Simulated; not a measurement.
# BeH2 (Ibam): V_Be (site 2), q = 0

Aim: the structure, spin and electronic states of V_Be (site 2) in BeH2 (Ibam) with charge 0. The model is a cell of 72 host atoms with 1 Be taken out.

Method: plane-wave PAW DFT, PBEsol; relaxation and single points of a defect supercell.

## Step 1: The starting structure

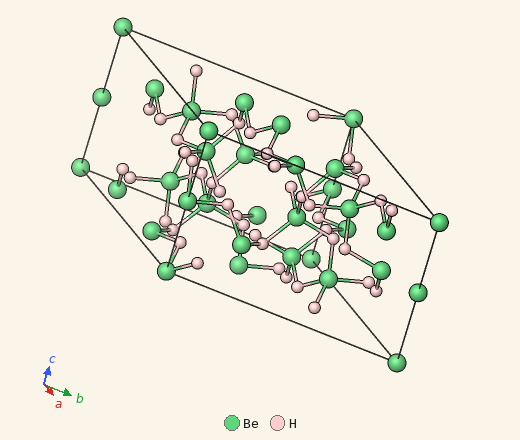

The cell as given, slightly off an axis (beryllium green, hydrogen pink). Bonds to atoms that aren't drawn are left out. Some periodic images of atoms are drawn too.

The cell holds 71 atoms: 23 Be and 48 H. Cell: a = 11.555 Å, b = 8.530 Å, c = 9.625 Å, α = 78.8°, β = 46.4°, γ = 54.8°. It derives from BeH2 (space group Ibam). Nearest the centre at fractional (0.125, 0.625, 0.875): H27 at 1.44 Å, H32 at 1.44 Å, H64 at 1.44 Å, H36 at 1.44 Å, Be19 at 2.44 Å, Be9 at 2.44 Å, Be12 at 2.44 Å, Be20 at 2.44 Å.

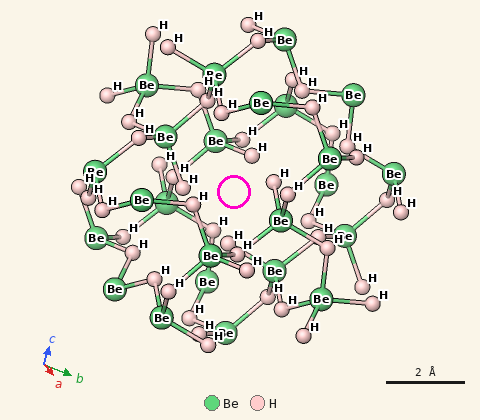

The atoms within 5 Å of the centre. A ring marks the centre wherever it is empty.

Screening for the image-charge correction: ε∞ = (3.63, 3.74, 3.59), ε0 = (4.37, 5.16, 5.26), from a response run on this crystal (DFPT, PBEsol) at that run's own cell.

The cell's shortest repeat is 8.0 Å.

The run is spin-polarised, with the moment locked to 2 μB.

## Step 2: Geometry, PBEsol

Random displacements of about 0.05 Å break the site symmetry at the start, so that the relaxation can reach a distorted minimum if there is one. Forces are taken at one point at (¼, ¼, ¼). The moment is locked at 2 μB to get this spin state; other moments, where tried, are runs of their own.

Input file q0_M2.relax/input.yaml:

```yaml
crystal:
  lattice:
    - [0.0, 8.75735955, 7.53777216]
    - [3.99332615, 0.0, 7.53777216]
    - [3.99332615, 8.75735955, 0.0]
  atoms:
    - { symbol: Be, position: [0.125, 0.625, 0.375] }
    - { symbol: Be, position: [0.375, 0.875, 0.625] }
    - { symbol: Be, position: [0.625, 0.125, 0.875] }
    - { symbol: Be, position: [0.875, 0.375, 0.125] }
    - { symbol: Be, position: [0.375, 0.875, 0.125] }
    - { symbol: Be, position: [0.625, 0.125, 0.375] }
    - { symbol: Be, position: [0.875, 0.375, 0.625] }
    - { symbol: Be, position: [0.02468412, 0.47531588, 0.64340939] }
    - { symbol: Be, position: [0.27468412, 0.72531588, 0.89340939] }
    - { symbol: Be, position: [0.52468412, 0.97531588, 0.14340939] }
    - { symbol: Be, position: [0.77468412, 0.22531588, 0.39340939] }
    - { symbol: Be, position: [0.14340939, 0.35659061, 0.02468412] }
    - { symbol: Be, position: [0.39340939, 0.60659061, 0.27468412] }
    - { symbol: Be, position: [0.64340939, 0.85659061, 0.52468412] }
    - { symbol: Be, position: [0.89340939, 0.10659061, 0.77468412] }
    - { symbol: Be, position: [0.10659061, 0.89340939, 0.22531588] }
    - { symbol: Be, position: [0.35659061, 0.14340939, 0.47531588] }
    - { symbol: Be, position: [0.60659061, 0.39340939, 0.72531588] }
    - { symbol: Be, position: [0.85659061, 0.64340939, 0.97531588] }
    - { symbol: Be, position: [0.22531588, 0.77468412, 0.60659061] }
    - { symbol: Be, position: [0.47531588, 0.02468412, 0.85659061] }
    - { symbol: Be, position: [0.72531588, 0.27468412, 0.10659061] }
    - { symbol: Be, position: [0.97531588, 0.52468412, 0.35659061] }
    - { symbol: H, position: [0.16190418, 0.99209117, 0.24854513] }
    - { symbol: H, position: [0.41190418, 0.24209117, 0.49854513] }
    - { symbol: H, position: [0.66190418, 0.49209117, 0.74854513] }
    - { symbol: H, position: [0.91190418, 0.74209117, 0.99854513] }
    - { symbol: H, position: [0.00790883, 0.83809582, 0.40254049] }
    - { symbol: H, position: [0.25790883, 0.08809582, 0.65254049] }
    - { symbol: H, position: [0.50790883, 0.33809582, 0.90254049] }
    - { symbol: H, position: [0.75790883, 0.58809582, 0.15254049] }
    - { symbol: H, position: [0.24854513, 0.59745951, 0.66190418] }
    - { symbol: H, position: [0.49854513, 0.84745951, 0.91190418] }
    - { symbol: H, position: [0.74854513, 0.09745951, 0.16190418] }
    - { symbol: H, position: [0.99854513, 0.34745951, 0.41190418] }
    - { symbol: H, position: [0.09745951, 0.74854513, 0.99209117] }
    - { symbol: H, position: [0.34745951, 0.99854513, 0.24209117] }
    - { symbol: H, position: [0.59745951, 0.24854513, 0.49209117] }
    - { symbol: H, position: [0.84745951, 0.49854513, 0.74209117] }
    - { symbol: H, position: [0.21958051, 0.78041949, 0.46069034] }
    - { symbol: H, position: [0.46958051, 0.03041949, 0.71069034] }
    - { symbol: H, position: [0.71958051, 0.28041949, 0.96069034] }
    - { symbol: H, position: [0.96958051, 0.53041949, 0.21069034] }
    - { symbol: H, position: [0.21069034, 0.28930966, 0.46958051] }
    - { symbol: H, position: [0.46069034, 0.53930966, 0.71958051] }
    - { symbol: H, position: [0.71069034, 0.78930966, 0.96958051] }
    - { symbol: H, position: [0.96069034, 0.03930966, 0.21958051] }
    - { symbol: H, position: [0.03041949, 0.46958051, 0.78930966] }
    - { symbol: H, position: [0.28041949, 0.71958051, 0.03930966] }
    - { symbol: H, position: [0.53041949, 0.96958051, 0.28930966] }
    - { symbol: H, position: [0.78041949, 0.21958051, 0.53930966] }
    - { symbol: H, position: [0.03930966, 0.96069034, 0.78041949] }
    - { symbol: H, position: [0.28930966, 0.21069034, 0.03041949] }
    - { symbol: H, position: [0.53930966, 0.46069034, 0.28041949] }
    - { symbol: H, position: [0.78930966, 0.71069034, 0.53041949] }
    - { symbol: H, position: [0.15254049, 0.50145487, 0.25790883] }
    - { symbol: H, position: [0.40254049, 0.75145487, 0.50790883] }
    - { symbol: H, position: [0.65254049, 0.00145487, 0.75790883] }
    - { symbol: H, position: [0.90254049, 0.25145487, 0.00790883] }
    - { symbol: H, position: [0.00145487, 0.65254049, 0.58809582] }
    - { symbol: H, position: [0.25145487, 0.90254049, 0.83809582] }
    - { symbol: H, position: [0.50145487, 0.15254049, 0.08809582] }
    - { symbol: H, position: [0.75145487, 0.40254049, 0.33809582] }
    - { symbol: H, position: [0.24209117, 0.41190418, 0.84745951] }
    - { symbol: H, position: [0.49209117, 0.66190418, 0.09745951] }
    - { symbol: H, position: [0.74209117, 0.91190418, 0.34745951] }
    - { symbol: H, position: [0.99209117, 0.16190418, 0.59745951] }
    - { symbol: H, position: [0.08809582, 0.25790883, 0.00145487] }
    - { symbol: H, position: [0.33809582, 0.50790883, 0.25145487] }
    - { symbol: H, position: [0.58809582, 0.75790883, 0.50145487] }
    - { symbol: H, position: [0.83809582, 0.00790883, 0.75145487] }
  host:
    repeats: [1, 1, 1]
    atoms:
      - { symbol: Be, position: [0.125, 0.625, 0.375] }
      - { symbol: Be, position: [0.375, 0.875, 0.625] }
      # ... 70 more atoms of the perfect host
basis:
  ecutwfc: 420
  xc_grid: 2
hamiltonian:
  xc: pbesol
kpoints:
  mp_grid: { grid: [1, 1, 1], shift: [0.25, 0.25, 0.25] }
magnetization:
  spin_polarized: true
  initial_magnetization: 2
  spin_locking: { lock_magnetization: hard }
scf:
  occupations: { method: fixed }
  max_iter: 100
output:
  forces: true
  charged_corrections:
    epsilon: [3.63, 3.74, 3.59]
    static_epsilon: [4.37, 5.16, 5.26]
    defect_position: [0.125, 0.625, 0.875]
relax:
  f_tol: 0.02
  max_steps: 80
  random_displacement: { amplitude: 0.05, seed: 6064 }
checkpoint:
  write: "../q0_M2.relax.run"
  compress: false
  write_wavefunctions: true
  write_every: 100000
```

Run with:

```bash
dft run input.yaml --threads 4 --pin off --max-ram 7536MiB --backend cpu --events-out ev --progress --plain --runs-dir out
```

Numbers of over 12 decimals in the logs are rounded to 6 here.

Output:

```text
[... repeated set-up lines and file paths are left out, and long positions are rounded to six places ...]
Engine: dft, aarch64-unknown-linux-gnu
Pseudopotentials: kind: paw
Pseudopotential: Be, paw, valence charge 2, recommended cutoff 420 eV (normal), Be.paw
Pseudopotential: H, paw, valence charge 1, recommended cutoff 420 eV (normal), H.paw
Functional definition: PBEsol
  exchange = pbesol_x
  correlation = pbesol_c
Crystal: 71 atoms, lattice volume = 527.207 Å³
Basis set: ecut = 420 eV, 10305 PW (Γ), exchange–correlation on 160×120×144 points (8 copies of the dense FFT grid, shifted against one another)
Bands: 119, of which v1, the nominal top of the filled ones, is band 47 counted from 1 (46 counted from 0)
Symmetry: 1 space group operations
k-points: 1
Non-local potential: Be, projectors of the file, l = 0: 2, l = 1: 2, l = 2: 1
Non-local potential: H, projectors of the file, l = 0: 2, l = 1: 1
PAW form: soft (Blöchl's): semilocal exchange-correlation on the pseudo side does not see the compensation charge
PAW frozen core: Be, regenerated for the run's functional, and the local potential with it (the file was generated under x = pbe(κ = 0.804, μ = 0.219515), c = pbe(β = 0.066725))
PAW one-centre angular grid: Be, 110 points (default); XC on 64 Gauss nodes
PAW one-centre angular grid: H, 110 points (default); XC on 64 Gauss nodes
Initial density: superposition of atomic densities (chi_scale 0.1, normalization cell, long waves kept (reshape's long-wave potential 0.04 eV rms))
Starting moments: Σ|m| = 2 μB on 71 of 71 sites
Initial wavefunctions: pseudopotential atomic-orbital guess
Functional: x = pbesol(κ = 0.804, μ = 0.123457), c = pbesol(β = 0.046)
SCF iter   1: F=—  HF=-2835.358329 eV  |F-HF|=—  |Δ(HF+E_count)|=         —  Δρ=4.43e-2 (↑4.24e-2 ↓4.43e-2)  dr2=3.37e1  dr2_m=4.69e-1  M=2.000 μB ∫|m|=2.026 μB  β_m=0.30  ethr=3.10e-3  ⟨swp⟩=6.0  Hψ=872  notcnv=0  defer=136
preconditioner: auto → Resta (q_TF=auto, 2.047 Å⁻¹)  ε∞=2.6  [insulator: Δε(μ)=0.226 eV  Ē_g=12.452 eV  n_scr=78 (ndim 8)  ℏωp=15.7 eV  f_vac=0.000  ε∞_Penn≈2.6]
spin=Collinear: Resta preconditioning applied to the charge; magnetization (m = ρ↑ − ρ↓) channel mixes plain (no charge-response kernel on spin).
SCF iter   2: F=—  HF=-2829.764662 eV  |F-HF|=—  |Δ(HF+E_count)|=    5.59e0  Δρ=3.16e-2 (↑2.96e-2 ↓3.16e-2)  dr2=1.77e1  dr2_m=3.24e-1  M=2.000 μB ∫|m|=2.021 μB  β_m=0.59  ethr=3.10e-3  ⟨swp⟩=3.0  Hψ=351  notcnv=0  defer=139
SCF iter   3: F=—  HF=-2826.294628 eV  |F-HF|=—  |Δ(HF+E_count)|=    3.47e0  Δρ=2.51e-2 (↑8.15e-3 ↓2.51e-2)  dr2=9.40e0  dr2_m=5.53e-1  M=2.000 μB ∫|m|=2.069 μB  β_m=0.51  ethr=3.10e-3  ⟨swp⟩=2.5  Hψ=283  notcnv=0  defer=137
SCF iter   4: F=—  HF=-2825.038744 eV  |F-HF|=—  |Δ(HF+E_count)|=    1.26e0  Δρ=1.65e-2 (↑2.63e-3 ↓1.65e-2)  dr2=3.47e0  dr2_m=2.86e-1  M=2.000 μB ∫|m|=2.075 μB  β_m=0.48  ethr=3.10e-3  ⟨swp⟩=2.0  Hψ=260  notcnv=0  defer=139
SCF iter   5: F=—  HF=-2824.709886 eV  |F-HF|=—  |Δ(HF+E_count)|=   3.29e-1  Δρ=1.30e-2 (↑1.73e-3 ↓1.30e-2)  dr2=2.04e0  dr2_m=1.92e-1  M=2.000 μB ∫|m|=2.061 μB  β_m=0.74  ethr=3.10e-3  ⟨swp⟩=1.5  Hψ=182  notcnv=0  defer=134
SCF iter   6: F=—  HF=-2824.560637 eV  |F-HF|=—  |Δ(HF+E_count)|=   1.49e-1  Δρ=1.14e-2 (↑9.61e-4 ↓1.14e-2)  dr2=1.66e0  dr2_m=1.41e-1  M=2.000 μB ∫|m|=2.045 μB  β_m=0.63  ethr=2.17e-3  ⟨swp⟩=3.0  Hψ=236  notcnv=0  defer=138
SCF iter   7: F=—  HF=-2824.456458 eV  |F-HF|=—  |Δ(HF+E_count)|=   1.04e-1  Δρ=7.66e-3 (↑4.23e-4 ↓7.66e-3)  dr2=7.19e-1  dr2_m=6.61e-2  M=2.000 μB ∫|m|=2.038 μB  β_m=0.64  ethr=1.76e-3  ⟨swp⟩=1.0  Hψ=180  notcnv=0  defer=132
SCF iter   8: F=—  HF=-2824.440615 eV  |F-HF|=—  |Δ(HF+E_count)|=   1.58e-2  Δρ=4.61e-3 (↑2.11e-4 ↓4.61e-3)  dr2=2.60e-1  dr2_m=2.65e-2  M=2.000 μB ∫|m|=2.038 μB  β_m=0.58  ethr=7.65e-4  ⟨swp⟩=1.5  Hψ=107  notcnv=0  defer=132
SCF iter   9: F=—  HF=-2824.437486 eV  |F-HF|=—  |Δ(HF+E_count)|=   3.13e-3  Δρ=4.08e-3 (↑1.79e-4 ↓4.08e-3)  dr2=2.10e-1  dr2_m=2.02e-2  M=2.000 μB ∫|m|=2.038 μB  β_m=0.55  ethr=2.77e-4  ⟨swp⟩=1.5  Hψ=181  notcnv=0  defer=133
SCF iter  10: F=—  HF=-2824.434793 eV  |F-HF|=—  |Δ(HF+E_count)|=   2.69e-3  Δρ=3.50e-3 (↑8.99e-5 ↓3.50e-3)  dr2=1.52e-1  dr2_m=1.48e-2  M=2.000 μB ∫|m|=2.038 μB  β_m=0.46  ethr=2.23e-4  ⟨swp⟩=1.0  Hψ=106  notcnv=0  defer=132
SCF iter  11: F=—  HF=-2824.430556 eV  |F-HF|=—  |Δ(HF+E_count)|=   4.24e-3  Δρ=1.71e-3 (↑5.87e-5 ↓1.71e-3)  dr2=3.56e-2  dr2_m=3.55e-3  M=2.000 μB ∫|m|=2.037 μB  β_m=0.73  ethr=1.61e-4  ⟨swp⟩=1.0  Hψ=106  notcnv=0  defer=132
SCF iter  12: F=—  HF=-2824.430592 eV  |F-HF|=—  |Δ(HF+E_count)|=   3.60e-5  Δρ=2.06e-3 (↑4.60e-5 ↓2.06e-3)  dr2=5.14e-2  dr2_m=5.10e-3  M=2.000 μB ∫|m|=2.039 μB  β_m=0.72  ethr=3.78e-5  ⟨swp⟩=1.0  Hψ=106  notcnv=0  defer=132
SCF iter  13: F=—  HF=-2824.433564 eV  |F-HF|=—  |Δ(HF+E_count)|=   2.97e-3  Δρ=4.85e-3 (↑3.30e-5 ↓4.85e-3)  dr2=2.84e-1  dr2_m=2.83e-2  M=2.000 μB ∫|m|=2.041 μB  β_m=0.47  ethr=3.78e-5  ⟨swp⟩=1.5  Hψ=107  notcnv=0  defer=132  recentre
SCF iter  14: F=—  HF=-2824.429918 eV  |F-HF|=—  |Δ(HF+E_count)|=   3.65e-3  Δρ=6.43e-4 (↑2.41e-5 ↓6.43e-4)  dr2=4.96e-3  dr2_m=5.12e-4  M=2.000 μB ∫|m|=2.038 μB  β_m=0.38  ethr=3.78e-5  ⟨swp⟩=1.5  Hψ=107  notcnv=0  defer=132
[...]
relax step   3: F+E_penalty+E_count = -2825.91227058 eV  Δ(F+E_penalty+E_count) = -5.751e-1 eV  max|allowed force component| = 5.393e-1 eV/Å  Δτ_max = 0.1974 Å  (6 SCF iters, dr2 threshold 1.95e-5 eV, accepted)
relax step   4: F+E_penalty+E_count = -2826.43636882 eV  Δ(F+E_penalty+E_count) = -5.241e-1 eV  max|allowed force component| = 6.271e-1 eV/Å  Δτ_max = 0.1973 Å  (5 SCF iters, dr2 threshold 7.70e-5 eV, accepted)
relax step   5: F+E_penalty+E_count = -2826.89884796 eV  Δ(F+E_penalty+E_count) = -4.625e-1 eV  max|allowed force component| = 5.669e-1 eV/Å  Δτ_max = 0.1959 Å  (5 SCF iters, dr2 threshold 1.00e-4 eV, accepted)
relax step   6: F+E_penalty+E_count = -2827.04355744 eV  Δ(F+E_penalty+E_count) = -1.447e-1 eV  max|allowed force component| = 6.624e-1 eV/Å  Δτ_max = 0.1950 Å  (5 SCF iters, dr2 threshold 1.00e-4 eV, accepted)
relax step   7: F+E_penalty+E_count = -2827.09298816 eV  Δ(F+E_penalty+E_count) = -4.943e-2 eV  max|allowed force component| = 1.419e-1 eV/Å  Δτ_max = 0.1914 Å  (5 SCF iters, dr2 threshold 1.00e-4 eV, accepted)
relax step   8: F+E_penalty+E_count = -2827.06211800 eV  Δ(F+E_penalty+E_count) = +3.087e-2 eV  max|allowed force component| = 2.108e-1 eV/Å  Δτ_max = 0.2000 Å  (6 SCF iters, dr2 threshold 1.26e-6 eV, rejected (line search))
relax step   9: F+E_penalty+E_count = -2827.12922699 eV  Δ(F+E_penalty+E_count) = -3.624e-2 eV  max|allowed force component| = 8.073e-2 eV/Å  Δτ_max = 0.0963 Å  (7 SCF iters, accepted)
relax step  10: F+E_penalty+E_count = -2827.13068590 eV  Δ(F+E_penalty+E_count) = -1.459e-3 eV  max|allowed force component| = 3.090e-2 eV/Å  Δτ_max = 0.0480 Å  (6 SCF iters, dr2 threshold 4.07e-7 eV, accepted)
relax step  11: F+E_penalty+E_count = -2827.13144415 eV  Δ(F+E_penalty+E_count) = -7.583e-4 eV  max|allowed force component| = 2.156e-2 eV/Å  Δτ_max = 0.0163 Å  (6 SCF iters, accepted)
[...]
relax step  12: F+E_penalty+E_count = -2827.13153556 eV  Δ(F+E_penalty+E_count) = -9.141e-5 eV  max|allowed force component| = 1.784e-2 eV/Å  Δτ_max = 0.0043 Å  (5 SCF iters, accepted)
NSCF: frozen V_eff on 1 k-points
the band table was solved once a step of the walk had ended and its energy, with any forces and stress, was formed, with the checks that follow a solve (1545 applications of the Hamiltonian). They found nothing against the state; [...]
SCF converged after 5 iterations
Magnetization: 2.0000 μB (48.0000 up, 46.0000 down)
Absolute magnetization: 2.0898 μB (∫|ρ↑−ρ↓|, with the PAW one-centre terms)
Spin contamination: 0.0058 ħ² per cell (⟨S²⟩ above its minimum at these occupations)
Per-site moments (μB) at R_I (Å): [(-2.707939258425351e-5, 0.591753), (0.000730442, 0.593426), (-5.948753776819413e-5, 0.591335), [... 68 left out ...]
Free energy (F): -2827.131536 eV
Harris-Foulkes:  -2827.131536 eV  (|F-HF|=1.09e-9)
Internal energy: -2827.131536 eV  (E = F + TS)
E sigma→0 (E₀):  -2827.131536 eV
Fermi energy:    1.689445 (↑ 1.689445, ↓ -1.250801) eV
--- Per-component energies (eV) ---
  E_band       = -340.440547
  E_kinetic    = 1110.670564
  E_local      = -1044.105232  (includes V_loc(G=0)·N_el)
  E_nonlocal   = 179.851439
  E_hartree    = 243.835632
  E_xc         = -860.960174
  E_vxc        = -1012.010943  (∫ρ·V_xc dr)
  E_paw        = -1340.730193  (= ΣΔE_a)
  E_vpaw       = -62.456636  (= ΣTr[D̂ρ^β])
  E_aug_tail   = -0.061013  (compensation charges beyond the density's cutoff)
  E_ewald      = -1115.851778
  E_core_change = 0.219221  (= ΣΔE_core)
  E_smearing   = -0.000000  (= −TS)
  E_closure    = 0.000000  (closes the sum)
  Σ components = -2827.131536   (vs F -2827.131536, Δ=0.00e0)
--- Forces (eV/Å), atoms counted from 1 ---
  atom   1  Be    -0.00074546    -0.00504756    -0.00435901
  atom   2  Be    -0.00230610     0.00368097    -0.00088717
  [... 6 atoms left out ...]
  atom   9  Be     0.00240616     0.00215870    -0.00219679
  [... 2 atoms left out ...]
  atom  12  Be     0.00441803    -0.00447213     0.00111808
  [... 6 atoms left out ...]
  atom  19  Be     0.00000052     0.00039771     0.00201254
  atom  20  Be     0.00330496    -0.00288683    -0.00383822
  [... 6 atoms left out ...]
  atom  27  H      0.00023546     0.00059699    -0.00041965
  [... 4 atoms left out ...]
  atom  32  H      0.00043852    -0.00081077    -0.00013935
  [... 3 atoms left out ...]
  atom  36  H     -0.00052166    -0.00044684     0.00231660
  [... 6 atoms left out ...]
  atom  43  H     -0.00579603    -0.00694853    -0.00024192
  [... 1 atom left out ...]
  atom  45  H      0.00286513    -0.00860916     0.00242915
  [... 18 atoms left out ...]
  atom  64  H     -0.00094810     0.00030622    -0.00019817
  [... 7 atoms left out ...]
  max |Σ_I F_I| component: 4.87e-6 eV/Å
--- Band table (eV) ---
  k-point 0 ↑: bands = ["-8.1655", "-7.0991", "-6.9253", "-6.7835", [... 111 left out ...] "12.3434", "12.3706", "12.4357", "12.4835"]
  k-point 0 ↓: bands = ["-8.0783", "-6.9764", "-6.8498", "-6.7047", [... 111 left out ...] "12.4488", "12.4766", "12.5487", "12.5884"]
--- Relaxed structure (12 steps of the walk, 11 accepted, 0 SCFs on fresh bases) ---
  F+E_penalty+E_count = -2827.13153556 eV   max|allowed force component| = 1.784e-2 eV/Å
  atoms:
    - { symbol: Be, position: [0.123276, 0.624855, 0.375030] }
    - { symbol: Be, position: [0.368982, 0.869883, 0.629093] }
    [... 6 atoms left out ...]
    - { symbol: Be, position: [0.290605, 0.712043, 0.887730] }
    [... 2 atoms left out ...]
    - { symbol: Be, position: [0.138242, 0.358124, 0.040321] }
    [... 6 atoms left out ...]
    - { symbol: Be, position: [0.859464, 0.639565, 0.962268] }
    - { symbol: Be, position: [0.211719, 0.787335, 0.610623] }
    [... 6 atoms left out ...]
    - { symbol: H, position: [0.997894, 0.702626, 0.878325] }
    [... 4 atoms left out ...]
    - { symbol: H, position: [0.126924, 0.670624, 0.749954] }
    [... 3 atoms left out ...]
    - { symbol: H, position: [0.175924, 0.622821, 0.952863] }
    [... 6 atoms left out ...]
    - { symbol: H, position: [0.953319, 0.524891, 0.231004] }
    [... 1 atom left out ...]
    - { symbol: H, position: [0.482031, 0.540649, 0.701896] }
    [... 18 atoms left out ...]
    - { symbol: H, position: [0.204664, 0.495738, 0.924585] }
    [... 7 atoms left out ...]
```

The job ended after 63 s (4 threads of Arm Neoverse V1, shared host; peak memory 1.1 GiB; 4 min of CPU time).

(Part 1 of 2 ends here.)

[Logs are printed without paths, hosts, clocks, repeated set-up lines and the standing remarks that a program may print on its own settings, such as how far it seeks lower states.]

[Hosts, paths, dates, database ids (printed as entryN), source tags and the programs' standing remarks are cut or masked in the printed files.]

[A defect's name tells the site on which it was built; relaxed atoms can leave that site.]

[For some hosts the program warned that the k-mesh of the response run may be too coarse for force constants and the static dielectric constant; such warnings are not shown here.]
